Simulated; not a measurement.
**Magnetic state of NiTe2 (Melonite) from several starts**

Aim: find out whether NiTe2 (Melonite) carries moments, and which collinear order costs least.

Method: PBEsol with U = 6 eV on Ni d; plane-wave spin-polarised DFT, collinear, PAW, self-consistent single point; PAW set soft_1.

The database entry behind the starting cell differs from later determinations by our own check (c about 0.7 % long), so it need not match the best structure at ambient conditions.

In doubt: warnings of the run leave room for a lower electronic state, so energies may not be the lowest and differences between runs may mislead.

### 1. Set-up

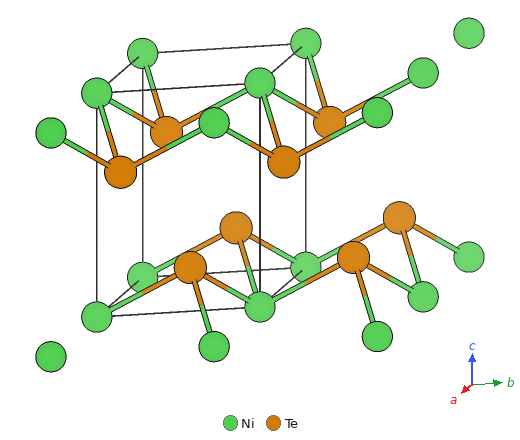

The cell as given, slightly off an axis (nickel green, tellurium orange). 2×2×1 cells are drawn. Bonds to atoms that aren't drawn are left out. Some periodic images of atoms are drawn too.

As a file:

```cif
data_structure
_symmetry_space_group_name_H-M 'P 1'
_symmetry_Int_Tables_number 1
_cell_length_a 3.8610
_cell_length_b 3.8610
_cell_length_c 5.2970
_cell_angle_alpha 90.000
_cell_angle_beta 90.000
_cell_angle_gamma 120.000
_cell_volume 68.38
loop_
_atom_site_label
_atom_site_type_symbol
_atom_site_fract_x
_atom_site_fract_y
_atom_site_fract_z
_atom_site_occupancy
Ni1 Ni 0.00000 0.00000 0.00000 1
Te2 Te 0.33333 0.66667 0.25000 1
Te3 Te 0.66667 0.33333 0.75000 1
```

### 2. Start 1: ferro +

The first start has every moment pointing the same way.

input.yaml

```yaml
crystal:
  lattice:
    - [3.861, 0.0, 0.0]
    - [-1.9305, 3.343724084, 0.0]
    - [0.0, 0.0, 5.297]
  atoms:
    - { symbol: Ni, position: [0.0, 0.0, 0.0], spin: 2.0 }
    - { symbol: Te, position: [0.3333333333, 0.6666666667, 0.25] }
    - { symbol: Te, position: [0.6666666667, 0.3333333333, 0.75] }
magnetization:
  spin_polarized: true
kpoints:
  mp_grid: { grid: [8, 8, 6] }
hamiltonian:
  xc: pbesol
  hubbard:
    sites: [{ species: Ni, l: d, u_eff: 6.0 }]
    projectors: ortho-atomic
  pseudopotentials: { kind: paw, paw: { folder: soft_1 }, xc_functional: pbe }
scf:
  occupations: { method: fermi_dirac, width: 0.05 }
checkpoint:
  write: ground.run
  compress: false
  write_wavefunctions: false
  write_every: 100000
```

Started as:

```console
dft run input.yaml --threads 4 --pin off --max-ram 8192MiB --backend cpu --events-out ev --progress --plain --runs-dir out
```

Numbers of over 12 decimals in the logs are rounded to 6 here.

What it wrote:

```text
Engine: dft, aarch64-unknown-linux-gnu
Pseudopotentials: kind: paw
Pseudopotential: Ni, paw, valence charge 18, recommended cutoff 420 eV (normal), soft_1/Ni.paw
Pseudopotential: Te, paw, valence charge 16, recommended cutoff 420 eV (normal), soft_1/Te.paw
Functional definition: PBEsol
  exchange = pbesol_x
  correlation = pbesol_c
Crystal: 3 atoms, lattice volume = 68.385 Å³
Basis set: ecut = 420 eV, 1325 PW (Γ)
Bands: 32, of which v1, the nominal top of the filled ones, is band 25 counted from 1 (24 counted from 0)
Symmetry: 12 space group operations
Space group: P-3m1 (ITA 164), of the structure as read, at distance tolerance 4.1e-5 Å
Magnetic group: BNS 164.85 (UNI 1315), of the structure as read, at distance tolerance 4.1e-5 Å
k-points: 50 of 384
Non-local potential: Ni, projectors of the file, l = 0: 3, l = 1: 2, l = 2: 3, l = 3: 1
Non-local potential: Te, projectors of the file, l = 0: 2, l = 1: 2, l = 2: 2, l = 3: 1
PAW form: soft (Blöchl's): semilocal exchange-correlation on the pseudo side does not see the compensation charge
PAW frozen core: Ni, regenerated for the run's functional, and the local potential with it (the file was generated under x = pbe(κ = 0.804, μ = 0.219515), c = pbe(β = 0.066725))
PAW frozen core: Te, regenerated for the run's functional, and the local potential with it (the file was generated under x = pbe(κ = 0.804, μ = 0.219515), c = pbe(β = 0.066725))
PAW one-centre angular grid: Ni, 590 points (default); XC on 64 Gauss nodes
PAW one-centre angular grid: Te, 590 points (default); XC on 64 Gauss nodes
Initial density: superposition of atomic densities (chi_scale 0.1, normalization cell)
Starting moments: Σ|m| = 2 μB on 1 of 3 sites
Initial wavefunctions: pseudopotential atomic-orbital guess
Functional: x = pbesol(κ = 0.804, μ = 0.123457), c = pbesol(β = 0.046)
SCF iter   1: F=—  HF=-19607.372745 eV  |F-HF|=—  |Δ(HF+E_count)|=         —  Δρ=1.70e-1 (↑2.29e-2 ↓1.70e-1)  dr2=1.77e1  dr2_m=5.43e0  M=0.197 μB ∫|m|=0.386 μB  β_m=0.30  ethr=3.10e-3  ⟨swp⟩=8.3  Hψ=15685  notcnv=0  defer=23
preconditioner: auto → Kerker (q_TF=auto, 2.590 Å⁻¹)  [metal: Δε(μ)=0.042 eV  Ē_g=11.002 eV  σ=0.050 eV  W_gap=0.20  n_scr=22 (ndim 8)  ℏωp=21.1 eV  f_vac=0.004  D(μ)=1.66/eV (n_scr^D=8)]
spin=Collinear: Kerker preconditioning applied to the charge; magnetization (m = ρ↑ − ρ↓) channel mixes plain (no charge-response kernel on spin).
SCF iter   2: F=—  HF=-19606.378011 eV  |F-HF|=—  |Δ(HF+E_count)|=   9.95e-1  Δρ=5.87e-2 (↑5.87e-2 ↓4.40e-2)  dr2=1.63e0  dr2_m=1.42e0  M=0.455 μB ∫|m|=0.710 μB  β_m=0.30  ethr=3.10e-3  ⟨swp⟩=3.8  Hψ=7759  notcnv=0  defer=126
SCF iter   3: F=—  HF=-19606.427495 eV  |F-HF|=—  |Δ(HF+E_count)|=   4.95e-2  Δρ=5.29e-2 (↑3.44e-2 ↓5.29e-2)  dr2=1.87e0  dr2_m=1.10e0  M=0.356 μB ∫|m|=0.564 μB  β_m=0.30  ethr=3.10e-3  ⟨swp⟩=2.0  Hψ=5215  notcnv=0  defer=127
SCF iter   4: F=—  HF=-19606.656032 eV  |F-HF|=—  |Δ(HF+E_count)|=   2.29e-1  Δρ=6.19e-2 (↑6.19e-2 ↓3.94e-2)  dr2=5.73e0  dr2_m=1.11e-1  M=0.469 μB ∫|m|=0.959 μB  β_m=0.30  ethr=3.10e-3  ⟨swp⟩=3.7  Hψ=5418  notcnv=0  defer=127
SCF iter   5: F=—  HF=-19606.344190 eV  |F-HF|=—  |Δ(HF+E_count)|=   3.12e-1  Δρ=2.40e-2 (↑1.82e-2 ↓2.40e-2)  dr2=7.21e-2  dr2_m=2.76e-1  M=0.405 μB ∫|m|=0.670 μB  β_m=0.30  ethr=3.10e-3  ⟨swp⟩=2.8  Hψ=5276  notcnv=0  defer=133
SCF iter   6: F=—  HF=-19606.423740 eV  |F-HF|=—  |Δ(HF+E_count)|=   7.96e-2  Δρ=2.26e-2 (↑2.26e-2 ↓4.11e-3)  dr2=3.37e-1  dr2_m=8.74e-2  M=0.421 μB ∫|m|=0.746 μB  β_m=0.30  ethr=1.44e-4  ⟨swp⟩=3.0  Hψ=6331  notcnv=0  defer=124
SCF iter   7: F=—  HF=-19606.413003 eV  |F-HF|=—  |Δ(HF+E_count)|=   1.07e-2  Δρ=2.32e-2 (↑6.15e-3 ↓2.32e-2)  dr2=1.57e-1  dr2_m=1.30e-1  M=0.370 μB ∫|m|=0.621 μB  β_m=0.30  ethr=1.44e-4  ⟨swp⟩=3.0  Hψ=5115  notcnv=0  defer=125
SCF iter   8: F=—  HF=-19606.441499 eV  |F-HF|=—  |Δ(HF+E_count)|=   2.85e-2  Δρ=1.80e-2 (↑5.41e-3 ↓1.80e-2)  dr2=8.76e-2  dr2_m=8.39e-2  M=0.356 μB ∫|m|=0.595 μB  β_m=0.30  ethr=1.44e-4  ⟨swp⟩=2.0  Hψ=4399  notcnv=0  defer=127
Mixer restart at iter 8: flushing history
spin-set hold released at iteration 8 (site moments contracting): the magnetisation degrees of freedom join the quasi-Newton model from the next iteration; the mixer history was flushed
SCF iter   9: F=—  HF=-19606.455666 eV  |F-HF|=—  |Δ(HF+E_count)|=   1.42e-2  Δρ=9.96e-3 (↑7.48e-3 ↓9.96e-3)  dr2=6.58e-3  dr2_m=4.74e-2  M=0.352 μB ∫|m|=0.588 μB  β_m=0.53  ethr=1.44e-4  ⟨swp⟩=2.0  Hψ=3996  notcnv=0  defer=127
[...]
SCF 1 converged in 38 iterations: F = -19606.481121 eV  dr2 = 6.33e-8
  greatest PAW one-centre occupation: 1.001 electrons in one spin orbital (limit 2), on the Ni atom at site 0 (counted from 0), in its partial waves of l = 1
Following the negative reading down, search 1: the free energy F (with its fill's electron-count term) along its direction. At the converged state itself: F - F(close) = +3.638e-11 eV
  point 1 (+, 4.0e-4 eV away): F - F(close) = +1.047e-2 eV
  point 2 (-, 4.0e-4 eV away): F - F(close) = +1.088e-2 eV
The result is that of the SCF whose close was followed: no lower state was reached; 0 iterations were spent on what was left
Initial density: read from a saved state, or passed on in memory by an earlier SCF of this step, an earlier step, the calling program or the single point that the run made first
Starting moments: Σ|m| = 2 μB on 1 of 3 sites; this step starts from the density that it was given
[...]
preconditioner: auto → Kerker (q_TF=auto, 2.590 Å⁻¹)  [metal: Δε(μ)=0.016 eV  Ē_g=9.967 eV  σ=0.050 eV  W_gap=0.08  n_scr=22 (ndim 8)  ℏωp=21.1 eV  f_vac=0.011  D(μ)=2.36/eV (n_scr^D=22)]
spin=Collinear: Kerker preconditioning applied to the charge; magnetization (m = ρ↑ − ρ↓) channel mixes plain (no charge-response kernel on spin).
[...]
an SCF along what the orbitals of the run's state read of its open shells (or to have them read: on a GPU, or by another smearing), with the run's symmetry operations kept, reached no lower state that the run goes on to. This is no proof of a minimum
Symmetry: 1 space group operations
k-points: 196 of 384 (time reversal used)
[...]
preconditioner: auto → Kerker (q_TF=auto, 2.590 Å⁻¹)  [metal: Δε(μ)=0.032 eV  Ē_g=11.002 eV  σ=0.050 eV  W_gap=0.16  n_scr=22 (ndim 8)  ℏωp=21.1 eV  f_vac=0.004  D(μ)=1.64/eV (n_scr^D=8)]
spin=Collinear: Kerker preconditioning applied to the charge; magnetization (m = ρ↑ − ρ↓) channel mixes plain (no charge-response kernel on spin).
[...]
SCF iter   5: F=—  HF=-19606.553240 eV  |F-HF|=—  |Δ(HF+E_count)|=   6.11e-2  Δρ=2.36e-2 (↑1.91e-2 ↓2.36e-2)  dr2=8.37e-1  dr2_m=3.78e-3  M=0.299 μB ∫|m|=0.434 μB  β_m=0.86  ethr=1.44e-3  ⟨swp⟩=2.0  Hψ=17270  notcnv=0  defer=494
SCF iter   6: F=—  HF=-19606.480867 eV  |F-HF|=—  |Δ(HF+E_count)|=   7.24e-2  Δρ=4.75e-3 (↑2.10e-3 ↓4.75e-3)  dr2=3.16e-2  dr2_m=1.16e-3  M=0.232 μB ∫|m|=0.330 μB  β_m=0.93  ethr=1.44e-3  ⟨swp⟩=2.0  Hψ=16823  notcnv=0  defer=494
SCF iter   7: F=—  HF=-19606.482241 eV  |F-HF|=—  |Δ(HF+E_count)|=   1.37e-3  Δρ=5.17e-3 (↑2.48e-3 ↓5.17e-3)  dr2=3.48e-2  dr2_m=1.17e-3  M=0.221 μB ∫|m|=0.307 μB  β_m=0.93  ethr=6.31e-5  ⟨swp⟩=1.0  Hψ=15680  notcnv=0  defer=494
SCF iter   8: F=—  HF=-19606.480004 eV  |F-HF|=—  |Δ(HF+E_count)|=   2.24e-3  Δρ=1.22e-3 (↑1.45e-4 ↓1.22e-3)  dr2=8.97e-4  dr2_m=2.34e-4  M=0.218 μB ∫|m|=0.292 μB  β_m=0.93  ethr=6.31e-5  ⟨swp⟩=2.0  Hψ=14181  notcnv=0  defer=494
SCF iter   9: F=—  HF=-19606.480250 eV  |F-HF|=—  |Δ(HF+E_count)|=   2.46e-4  Δρ=7.75e-4 (↑7.75e-4 ↓8.83e-5)  dr2=3.62e-4  dr2_m=1.08e-4  M=0.212 μB ∫|m|=0.278 μB  β_m=0.97  ethr=1.79e-6  ⟨swp⟩=2.1  Hψ=16282  notcnv=0  defer=494
SCF iter  10: F=—  HF=-19606.480550 eV  |F-HF|=—  |Δ(HF+E_count)|=   3.00e-4  Δρ=7.84e-4 (↑7.84e-4 ↓2.10e-4)  dr2=6.55e-4  dr2_m=5.55e-5  M=0.198 μB ∫|m|=0.254 μB  β_m=0.98  ethr=7.24e-7  ⟨swp⟩=2.3  Hψ=17415  notcnv=0  defer=494
SCF iter  11: F=—  HF=-19606.480822 eV  |F-HF|=—  |Δ(HF+E_count)|=   2.72e-4  Δρ=3.45e-4 (↑2.00e-4 ↓3.45e-4)  dr2=2.57e-5  dr2_m=4.33e-5  M=0.165 μB ∫|m|=0.208 μB  β_m=0.94  ethr=7.24e-7  ⟨swp⟩=2.0  Hψ=15568  notcnv=0  defer=494
SCF iter  12: F=—  HF=-19606.480976 eV  |F-HF|=—  |Δ(HF+E_count)|=   1.54e-4  Δρ=1.94e-4 (↑1.94e-4 ↓5.96e-5)  dr2=1.75e-5  dr2_m=8.70e-6  M=0.136 μB ∫|m|=0.170 μB  β_m=0.97  ethr=5.13e-8  ⟨swp⟩=2.8  Hψ=23956  notcnv=0  defer=494
SCF iter  13: F=—  HF=-19606.481057 eV  |F-HF|=—  |Δ(HF+E_count)|=   8.07e-5  Δρ=1.75e-4 (↑1.75e-4 ↓7.79e-5)  dr2=4.22e-5  dr2_m=1.79e-6  M=0.110 μB ∫|m|=0.137 μB  β_m=0.98  ethr=3.49e-8  ⟨swp⟩=3.0  Hψ=24829  notcnv=0  defer=494
SCF iter  14: F=—  HF=-19606.481102 eV  |F-HF|=—  |Δ(HF+E_count)|=   4.50e-5  Δρ=1.49e-4 (↑1.49e-4 ↓1.01e-4)  dr2=3.66e-5  dr2_m=5.57e-7  M=0.080 μB ∫|m|=0.099 μB  β_m=0.45  ethr=3.49e-8  ⟨swp⟩=3.0  Hψ=24919  notcnv=0  defer=494
an SCF from ferromagnetic starting moments (2.00, 0.00, 0.00 Bohr magnetons, atom by atom) was given up at its iteration 14, 0.02 meV above the state that the run had reached, since its moments had collapsed: that state stands; the SCF set out from the atoms and, under a Hubbard term, can stand on another filling of the shells than the run's state, so that by this SCF it is not known whether that order lies lower
The SCF converged. Along the directions that its mixing steps explored, a Ritz value of the dielectric operator 1 − χ₀K read negative at each of the last 4 readings (its real part and the size of its imaginary part sum to between -76 and -0.0015).
SCF converged after 38 iterations
Magnetization: 0.0027 μB (25.0014 up, 24.9986 down)
Absolute magnetization: 0.0033 μB (∫|ρ↑−ρ↓|, with the PAW one-centre terms)
Spin contamination: 0.0000 ħ² per cell (⟨S²⟩ above its minimum at these occupations)
Per-site moments (μB) at R_I (Å): [(0.00241696, 1.069541), (4.038604771686217e-5, 1.069541), (4.038604771648456e-5, 1.069541)]
Free energy (F): -19606.481121 eV
Harris-Foulkes:  -19606.481121 eV  (|F-HF|=6.81e-9)
Internal energy: -19606.462680 eV  (E = F + TS)
E sigma→0 (E₀):  -19606.471900 eV
Entropy (-TS):   -0.018441 eV (-6.147 meV/atom)
Fermi energy:    11.889382 eV
--- Per-component energies (eV) ---
  E_band       = -827.356732
  E_kinetic    = 689.238076
  E_local      = -7090.751698  (includes V_loc(G=0)·N_el)
  E_nonlocal   = 23.536268
  E_hartree    = 3660.657325
  E_xc         = -355.849797
  E_vxc        = -349.985570  (∫ρ·V_xc dr)
  E_hubbard    = 2.279101  (on-site DFT+U / exact-exchange correction)
  E_vhub       = -22.759087  (the Hubbard potential's part of the band-sum identity)
  E_paw        = -10813.992898  (= ΣΔE_a)
  E_vpaw       = -1397.955786  (= ΣTr[D̂ρ^β])
  E_aug_tail   = 0.001062  (compensation charges beyond the density's cutoff)
  E_ewald      = -5722.527031
  E_core_change = 0.946912  (= ΣΔE_core)
  E_smearing   = -0.018441  (= −TS)
  E_closure    = 0.000000  (closes the sum)
  Σ components = -19606.481121   (vs F -19606.481121, Δ=0.00e0)
--- Band table (eV; the first three rows and the last of 100) ---
  k-point 0 ↑: bands = [... 21 lower, 9.1759, 12.3571, 12.3571, 12.8592, 12.8592, 14.2716, 15.5979, 17.6012, ... 3 higher]
  k-point 1 ↑: bands = [... 21 lower, 9.2342, 12.1364, 12.1364, 13.1273, 13.1273, 13.5654, 15.7748, 17.8775, ... 3 higher]
  k-point 2 ↑: bands = [... 21 lower, 9.5193, 11.8794, 11.8794, 12.1082, 13.4924, 13.4924, 16.2752, 17.8022, ... 3 higher]
  k-point 49 ↓: bands = [... 21 lower, 8.8302, 9.0658, 9.1671, 9.4418, 13.8727, 14.0794, 18.3134, 18.6487, ... 3 higher]
Occupation matrices written to <dir>
```

Run time: 59 s. Hardware: 4 threads of Arm Neoverse V2, shared host; peak memory 0.97 GiB.

In the SCF lines HF is the Harris–Foulkes energy and dr2 the Hartree energy of the density residual, in eV; the loop may stop once dr2 is under the threshold and the program's other checks hold. Hψ counts applications of the Hamiltonian.

Site moment by atom:

| atom | site moment (μB) |
| --- | --- |
| Ni1 | 0.0024 |
| Te2 | 0.0000 |
| Te3 | 0.0000 |

The run ends non-magnetic by the rule used here (no moment over 0.15 μB; the largest is 0.002).

(Continued in part 2 of 2.)

[Logs and program files are shortened in this print: banners, set-up blocks, solver, clock and traceback lines can be left out without a mark of their own.]

[Logs are printed without paths, hosts, clocks, repeated set-up lines and the standing remarks that a program may print on its own settings, such as how far it seeks lower states.]

[Hosts, paths, dates, database ids (printed as entryN), source tags and the programs' standing remarks are cut or masked in the printed files.]

[Where a cell is said to come from a database of computed structures, the database is the Materials Project.]
